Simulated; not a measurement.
# Geometry relaxation, with input and output: Al3N (part 1 of 2)

The run: geometry relaxation of Al3N (slab, 4 atoms in the cell). Method and program: DFT r2SCAN, scalar-relativistic, plane waves, PAW, no spin polarisation.

The structure derives from an entry of the Crystallography Open Database. The input holds or restrains some coordinates. Forces given for the steps count only the free coordinates. Figures and captions count atoms from 1; the log counts them from 0 in places.

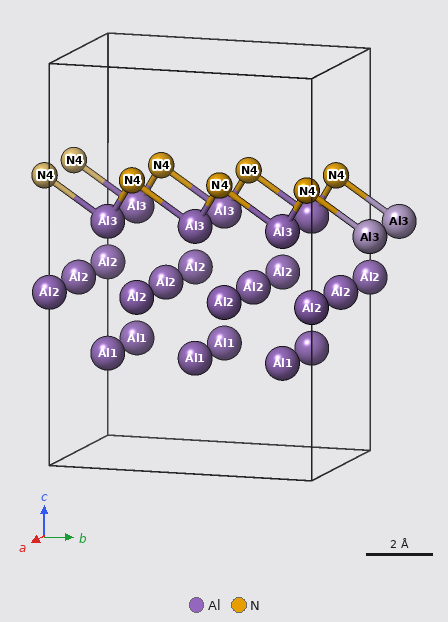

The input geometry (ball-and-stick view of the 2 × 3 repeat of the cell, with the vacuum cut short, seen slightly off an axis; neighbours outside the cell are drawn fainter; atoms are numbered from 1 in the order of the input). An atom can appear more than once, as a periodic image.

### Input
```yaml
crystal:
  lattice:
    - [2.8227735241, 0.0, 0.0]
    - [0.0, 2.8227735241, 0.0]
    - [0.0, 0.0, 19.6006973085]
  atoms:
    - { symbol: Al, position: [0.5, 0.5, 0.2040743723] }
    - { symbol: Al, position: [0.0, 0.0, 0.3086652017] }
    - { symbol: Al, position: [0.5, 0.5, 0.4132861796] }
    - { symbol: "N", position: [0.6666666667, 0.8333333333, 0.4849172044] }
basis:
  ecutwfc: 500
kpoints:
  mp_grid: { grid: [9, 9, 1] }
hamiltonian:
  xc: r2scan
scf:
  occupations: { method: gaussian, width: 0.1 }
output:
  forces: true
  eigenvalues: true
  write_density: true
  write_potential: true
  elf: true
  volumetric_format: npy
relax:
  adjacent_minimum: "off"
  f_tol: 0.025
  max_steps: 16
  constraints: [{ sites: [0, 1, 2] }, { sites: [3], fix: xy }]
efield:
  axis: 3
  dipole_correction: true
  ramp_width: 0.04
```

Run on 1 thread of AMD EPYC (Zen 5), 64 GiB of memory available, shared host.

Run as:
```bash
dft run input.yaml --threads 1 --pin off --max-ram 3072MiB --backend cpu --events-out ev --progress --plain --runs-dir out
```

### What the program printed
```
Engine: dft, x86_64-unknown-linux-gnu
Pseudopotentials: kind: paw
Pseudopotential: Al, paw, valence charge 3, recommended cutoff 500 eV (meta_gga), Al.paw
Pseudopotential: N, paw, valence charge 5, recommended cutoff 500 eV (meta_gga), N.paw
Functional definition: r2SCAN
  parameter k0 = 0.174
  parameter k1 = 0.065
  parameter a1 = 4.9479
  exchange = r2scan_x(k0 = k0, k1 = k1, a1 = a1)
  correlation = r2scan_c
Crystal: 4 atoms, lattice volume = 156.179 Å³
Basis set: ecut = 500 eV, 3991 PW (Γ), exchange–correlation on 96×96×576 points (64 copies of the dense FFT grid, shifted against one another)
Bands: 11, of which v1, the nominal top of the filled ones, is band 7 counted from 1 (6 counted from 0)
Symmetry: 1 space group operations
Space group: P1 (ITA 1), of the structure as read, at distance tolerance 5.4e-5 Å
k-points: 41 of 81 (time reversal used)
Non-local potential: Al, projectors of the file, l = 0: 2, l = 1: 2, l = 2: 1
Non-local potential: N, projectors of the file, l = 0: 2, l = 1: 2, l = 2: 1
PAW form: soft (Blöchl's): semilocal exchange-correlation on the pseudo side does not see the compensation charge
PAW frozen core: Al, regenerated for the run's functional (the file was generated under x = pbe(κ = 0.804, μ = 0.2195149727645171), c = pbe(β = 0.06672455060314922))
PAW frozen core: N, regenerated for the run's functional (the file was generated under x = pbe(κ = 0.804, μ = 0.2195149727645171), c = pbe(β = 0.06672455060314922))
PAW one-centre angular grid: Al, 302 points (default); XC on 160 Gauss nodes
PAW one-centre angular grid: N, 302 points (default); XC on 160 Gauss nodes
Initial density: superposition of atomic densities (neutral atoms: chi_scale 0, normalization atom), corrected by the library's trained network
Initial wavefunctions: pseudopotential atomic-orbital guess
Functional: x = r2scan, c = r2scan; τ floored in thin density (d = 2e-4 eV/Å³)
SCF iter   1: F=—  HF=-2002.274630 eV  |F-HF|=—  |Δ(HF+E_count)|=         —  Δρ=6.25e-3  dr2=4.15e-1  dr2_τ=3.08e-2  ethr=1.77e-3  p=-0.200 e·Å  D=-2.32e-1 V/Å  ΔV_dip=4.55 eV  dr2_dipole=2.02e-1  V_vac-E_F(+/−)=8.31/3.76 eV  ⟨swp⟩=8.3  Hψ=4125  notcnv=0
efield: sawtooth ramp at fractional position 0.8245 (placed from the atoms, in the widest stretch of the axis that holds none; the zero of the levels goes with the place), width 0.0400; the density the first Hamiltonian is built on has a dipole p = -0.200 e·Å; the dipole correction subtracts the counter field D = -2.32e-1 V/Å, which shifts the + side's vacuum level by +4.55 eV against the − side's; the planar-averaged density in the ramp window peaks in size at 7.6e-5 e/Å³
preconditioner: auto → LDOS  [metal: Δε(μ)=0.037 eV  Ē_g=7.398 eV  σ=0.100 eV  W_gap=0.21  n_scr=10 (ndim 8)  ℏωp=11.1 eV  f_vac=0.520  D(μ)=3.14/eV (n_scr^D=10)  β→1.0]
SCF iter   2: F=—  HF=-2002.289201 eV  |F-HF|=—  |Δ(HF+E_count)|=   1.46e-2  Δρ=2.04e-3  dr2=5.19e-2  dr2_τ=1.08e-3  ethr=1.77e-3  p=-0.189 e·Å  D=-2.20e-1 V/Å  ΔV_dip=4.30 eV  dr2_dipole=2.57e-2  V_vac-E_F(+/−)=8.49/4.19 eV  ⟨swp⟩=2.0  Hψ=926  notcnv=0  defer=2
SCF iter   3: F=—  HF=-2002.289932 eV  |F-HF|=—  |Δ(HF+E_count)|=   7.31e-4  Δρ=6.84e-4  dr2=1.96e-3  dr2_τ=1.47e-5  ethr=3.70e-4  p=-0.185 e·Å  D=-2.15e-1 V/Å  ΔV_dip=4.21 eV  dr2_dipole=7.86e-4  V_vac-E_F(+/−)=8.50/4.29 eV  ⟨swp⟩=1.5  Hψ=480  notcnv=0  defer=2
SCF iter   4: F=—  HF=-2002.290006 eV  |F-HF|=—  |Δ(HF+E_count)|=   7.44e-5  Δρ=1.36e-4  dr2=4.54e-5  dr2_τ=2.86e-6  ethr=1.40e-5  p=-0.185 e·Å  D=-2.14e-1 V/Å  ΔV_dip=4.19 eV  dr2_dipole=2.15e-5  V_vac-E_F(+/−)=8.51/4.32 eV  ⟨swp⟩=2.5  Hψ=776  notcnv=0  defer=2
iter 5 did not close the SCF: its close was put off for the readings that it lacked (scf_convergence_deferred on its scf_iter line)
SCF iter   5: F=-2002.290029 eV  HF=-2002.290027 eV  |F-HF|=1.95e-6  |Δ(HF+E_count)|=   2.09e-5  Δρ=3.20e-5  dr2=1.91e-6  dr2_τ=4.58e-8  ethr=3.25e-7  p=-0.184 e·Å  D=-2.13e-1 V/Å  ΔV_dip=4.18 eV  dr2_dipole=4.19e-8  V_vac-E_F(+/−)=8.51/4.33 eV  ⟨swp⟩=2.5  Hψ=771  notcnv=0  defer=2
SCF iter   6: F=-2002.290028 eV  HF=-2002.290029 eV  |F-HF|=9.91e-7  |Δ(HF+E_count)|=   2.18e-6  Δρ=1.46e-5  dr2=1.25e-6  dr2_τ=5.33e-9  ethr=1.37e-8  p=-0.184 e·Å  D=-2.13e-1 V/Å  ΔV_dip=4.18 eV  dr2_dipole=2.15e-7  V_vac-E_F(+/−)=8.51/4.33 eV  ⟨swp⟩=13.0  Hψ=4936  notcnv=0
SCF 1 converged in 6 iterations: F = -2002.290028 eV  dr2 = 1.25e-6
  greatest PAW one-centre occupation: 0.848 electrons in one spin orbital (limit 2), on the N atom at site 3 (counted from 0), in its partial waves of l = 0
relax step   1: F+E_penalty+E_count = -2002.29002822 eV  Δ(F+E_penalty+E_count) = +0.000e0 eV  max|allowed force component| = 5.712e-1 eV/Å  Δτ_max = 0.0000 Å  (6 SCF iters, dr2 threshold 1.56e-5 eV, accepted)
Initial density: handed on by an earlier stage of this run
Initial wavefunctions: those handed on with the density
iter 1 solved again at ethr=3.48e-4 eV; its pass at ethr=3.10e-3 eV (dr2=4.88e-2 eV) is discarded
SCF iter   1: F=—  HF=-2002.298089 eV  |F-HF|=—  |Δ(HF+E_count)|=         —  Δρ=2.80e-3  dr2=4.83e-2  dr2_τ=5.66e-3  ethr=3.48e-4  p=-0.184 e·Å  D=-2.13e-1 V/Å  ΔV_dip=4.18 eV  dr2_dipole=1.78e-2  V_vac-E_F(+/−)=8.55/4.38 eV  ⟨swp⟩=1.0  Hψ=1904  notcnv=0  defer=1
efield: sawtooth ramp at fractional position 0.8245 (handed on by an earlier solve), width 0.0400; the density the first Hamiltonian is built on has a dipole p = -0.184 e·Å; the dipole correction subtracts the counter field D = -2.13e-1 V/Å, which shifts the + side's vacuum level by +4.18 eV against the − side's; the planar-averaged density in the ramp window peaks in size at 5.0e-7 e/Å³
preconditioner: auto → LDOS  [metal: Δε(μ)=0.009 eV  Ē_g=7.475 eV  σ=0.100 eV  W_gap=0.05  n_scr=10 (ndim 8)  ℏωp=11.1 eV  f_vac=0.516  D(μ)=2.88/eV (n_scr^D=10)  β→1.0]
SCF iter   2: F=—  HF=-2002.297675 eV  |F-HF|=—  |Δ(HF+E_count)|=   4.13e-4  Δρ=7.30e-4  dr2=2.69e-3  dr2_τ=3.27e-4  ethr=3.45e-4  p=-0.184 e·Å  D=-2.13e-1 V/Å  ΔV_dip=4.18 eV  dr2_dipole=1.14e-3  V_vac-E_F(+/−)=8.53/4.35 eV  ⟨swp⟩=1.2  Hψ=458  notcnv=0  defer=1
SCF iter   3: F=—  HF=-2002.297694 eV  |F-HF|=—  |Δ(HF+E_count)|=   1.86e-5  Δρ=3.96e-4  dr2=7.88e-4  dr2_τ=4.65e-6  ethr=1.92e-5  p=-0.185 e·Å  D=-2.14e-1 V/Å  ΔV_dip=4.20 eV  dr2_dipole=2.40e-4  V_vac-E_F(+/−)=8.53/4.34 eV  ⟨swp⟩=2.1  Hψ=757  notcnv=0  defer=1
SCF iter   4: F=—  HF=-2002.297669 eV  |F-HF|=—  |Δ(HF+E_count)|=   2.47e-5  Δρ=8.23e-5  dr2=2.30e-5  dr2_τ=3.57e-7  ethr=5.63e-6  p=-0.184 e·Å  D=-2.14e-1 V/Å  ΔV_dip=4.19 eV  dr2_dipole=4.96e-6  V_vac-E_F(+/−)=8.52/4.33 eV  ⟨swp⟩=1.0  Hψ=450  notcnv=0  defer=1
SCF iter   5: F=-2002.297675 eV  HF=-2002.297675 eV  |F-HF|=7.34e-7  |Δ(HF+E_count)|=   6.35e-6  Δρ=2.76e-5  dr2=1.44e-6  dr2_τ=3.01e-7  ethr=1.46e-7  p=-0.184 e·Å  D=-2.13e-1 V/Å  ΔV_dip=4.18 eV  dr2_dipole=2.34e-7  V_vac-E_F(+/−)=8.52/4.33 eV  ⟨swp⟩=17.4  Hψ=5434  notcnv=0
SCF 2 converged in 5 iterations: F = -2002.297675 eV  dr2 = 1.44e-6
  Residual-converged pass: ⟨swp⟩=1.1  Hψ=619  notcnv=0  max |occ|·‖R‖ = 7.1e-9 eV (tolerance 1.0e-8 eV)  dr2=1.44e-6  dr2_τ=3.01e-7  dr2_onsite=4.72e-8  max |Δocc| = 4.8e-10
relax step   2: F+E_penalty+E_count = -2002.29767467 eV  Δ(F+E_penalty+E_count) = -7.646e-3 eV  max|allowed force component| = 3.575e-1 eV/Å  Δτ_max = 0.0164 Å  (5 SCF iters, dr2 threshold 2.04e-5 eV, accepted)
iter 1 solved again at ethr=8.66e-4 eV; its pass at ethr=3.10e-3 eV (dr2=1.21e-1 eV) is discarded
SCF iter   1: F=—  HF=-2002.303024 eV  |F-HF|=—  |Δ(HF+E_count)|=         —  Δρ=4.38e-3  dr2=1.20e-1  dr2_τ=1.44e-2  ethr=8.66e-4  p=-0.184 e·Å  D=-2.13e-1 V/Å  ΔV_dip=4.18 eV  dr2_dipole=4.41e-2  V_vac-E_F(+/−)=8.59/4.41 eV  ⟨swp⟩=1.0  Hψ=2005  notcnv=0  defer=1
efield: sawtooth ramp at fractional position 0.8245 (handed on by an earlier solve), width 0.0400; the density the first Hamiltonian is built on has a dipole p = -0.184 e·Å; the dipole correction subtracts the counter field D = -2.13e-1 V/Å, which shifts the + side's vacuum level by +4.18 eV against the − side's; the planar-averaged density in the ramp window peaks in size at 7.3e-7 e/Å³
preconditioner: auto → LDOS  [metal: Δε(μ)=0.044 eV  Ē_g=7.509 eV  σ=0.100 eV  W_gap=0.24  n_scr=10 (ndim 8)  ℏωp=11.1 eV  f_vac=0.517  D(μ)=2.50/eV (n_scr^D=10)  β→1.0]
SCF iter   2: F=—  HF=-2002.302289 eV  |F-HF|=—  |Δ(HF+E_count)|=   7.35e-4  Δρ=9.22e-4  dr2=2.22e-3  dr2_τ=1.10e-3  ethr=8.57e-4  p=-0.185 e·Å  D=-2.15e-1 V/Å  ΔV_dip=4.21 eV  dr2_dipole=6.32e-4  V_vac-E_F(+/−)=8.55/4.35 eV  ⟨swp⟩=1.2  Hψ=462  notcnv=0  defer=1
SCF iter   3: F=—  HF=-2002.302409 eV  |F-HF|=—  |Δ(HF+E_count)|=   1.20e-4  Δρ=4.86e-4  dr2=1.02e-3  dr2_τ=1.61e-5  ethr=1.59e-5  p=-0.186 e·Å  D=-2.15e-1 V/Å  ΔV_dip=4.22 eV  dr2_dipole=2.50e-4  V_vac-E_F(+/−)=8.55/4.34 eV  ⟨swp⟩=2.1  Hψ=786  notcnv=0  defer=1
SCF iter   4: F=—  HF=-2002.302362 eV  |F-HF|=—  |Δ(HF+E_count)|=   4.75e-5  Δρ=1.22e-4  dr2=3.92e-5  dr2_τ=8.83e-7  ethr=7.31e-6  p=-0.185 e·Å  D=-2.15e-1 V/Å  ΔV_dip=4.21 eV  dr2_dipole=4.79e-6  V_vac-E_F(+/−)=8.54/4.33 eV  ⟨swp⟩=1.0  Hψ=450  notcnv=0  defer=1
SCF iter   5: F=-2002.302374 eV  HF=-2002.302374 eV  |F-HF|=2.67e-8  |Δ(HF+E_count)|=   1.25e-5  Δρ=4.03e-5  dr2=2.10e-6  dr2_τ=6.62e-7  ethr=5.71e-8  p=-0.185 e·Å  D=-2.14e-1 V/Å  ΔV_dip=4.20 eV  dr2_dipole=2.47e-7  V_vac-E_F(+/−)=8.53/4.33 eV  ⟨swp⟩=18.4  Hψ=5908  notcnv=0
SCF 3 converged in 5 iterations: F = -2002.302374 eV  dr2 = 2.10e-6
  Residual-converged pass: ⟨swp⟩=1.1  Hψ=618  notcnv=0  max |occ|·‖R‖ = 7.0e-9 eV (tolerance 1.0e-8 eV)  dr2=2.10e-6  dr2_τ=6.62e-7  dr2_onsite=8.14e-8  max |Δocc| = 9.9e-13
relax step   3: F+E_penalty+E_count = -2002.30237435 eV  Δ(F+E_penalty+E_count) = -4.700e-3 eV  max|allowed force component| = 5.354e-3 eV/Å  Δτ_max = 0.0261 Å  (5 SCF iters, dr2 threshold 7.99e-6 eV, accepted)
iter 1 solved again at ethr=1.51e-8 eV; its pass at ethr=3.10e-3 eV (dr2=2.11e-6 eV) is discarded
SCF iter   1: F=—  HF=-2002.302374 eV  |F-HF|=—  |Δ(HF+E_count)|=         —  Δρ=4.03e-5  dr2=2.10e-6  dr2_τ=6.62e-7  ethr=1.51e-8  p=-0.185 e·Å  D=-2.14e-1 V/Å  ΔV_dip=4.20 eV  dr2_dipole=2.46e-7  V_vac-E_F(+/−)=8.53/4.33 eV  ⟨swp⟩=1.0  Hψ=1886  notcnv=0
efield: sawtooth ramp at fractional position 0.8245 (handed on by an earlier solve), width 0.0400; the density the first Hamiltonian is built on has a dipole p = -0.185 e·Å; the dipole correction subtracts the counter field D = -2.14e-1 V/Å, which shifts the + side's vacuum level by +4.20 eV against the − side's; the planar-averaged density in the ramp window peaks in size at 7.0e-7 e/Å³
preconditioner: auto → LDOS  [metal: Δε(μ)=0.018 eV  Ē_g=7.479 eV  σ=0.100 eV  W_gap=0.10  n_scr=10 (ndim 8)  ℏωp=11.1 eV  f_vac=0.517  D(μ)=2.82/eV (n_scr^D=10)  β→1.0]
SCF iter   2: F=—  HF=-2002.302376 eV  |F-HF|=—  |Δ(HF+E_count)|=   1.55e-6  Δρ=1.05e-5  dr2=1.30e-7  dr2_τ=4.99e-8  ethr=1.50e-8  p=-0.185 e·Å  D=-2.14e-1 V/Å  ΔV_dip=4.20 eV  dr2_dipole=4.23e-9  V_vac-E_F(+/−)=8.53/4.33 eV  ⟨swp⟩=2.0  Hψ=739  notcnv=0
SCF iter   3: F=-2002.302376 eV  HF=-2002.302376 eV  |F-HF|=5.71e-9  |Δ(HF+E_count)|=   3.07e-8  Δρ=2.53e-6  dr2=1.10e-8  dr2_τ=3.44e-10  ethr=7.14e-10  p=-0.185 e·Å  D=-2.14e-1 V/Å  ΔV_dip=4.20 eV  dr2_dipole=1.49e-9  V_vac-E_F(+/−)=8.53/4.33 eV  ⟨swp⟩=12.6  Hψ=3886  notcnv=0
SCF 4 converged in 3 iterations: F = -2002.302376 eV  dr2 = 1.10e-8
```

Run time: the r2SCAN relaxation behind this (4 atoms in its input) took 36 s of wall time on one thread of AMD EPYC 9R45 (Zen 5). The machine was shared with other jobs. The program was a development build.
